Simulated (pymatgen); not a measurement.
# Powder pattern of MnCuAs

MnCuAs in the tetragonal space group P4/nmm, with a = 3.699 Å and c = 6.408 Å (computed by DFT). What is shown is a simulation from the crystal structure: Co Kα₁ radiation (1.7890 Å), from 5° to 105°, kinematic theory, the atoms at rest. Lines under 0.5 % of the strongest are left out.

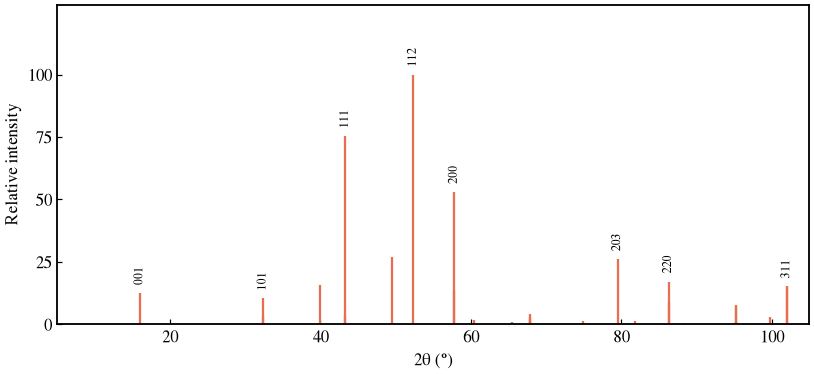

The strongest line is (112) at 2θ = 52.39°, which by Bragg's law belongs to a spacing of 2.026 Å. The next strongest, (111) at 43.35°, reaches 75 % of it. The lines (001), (002), (003) and (004) are orders of reflection by the same planes, stacked along the long c axis. Five lines reach a fifth of the strongest: (111), (003), (112), (200) and (203).

The run (pymatgen, X-ray powder pattern, MnCuAs) took 1.2 s on 1 thread of Arm Neoverse V2, shared host.
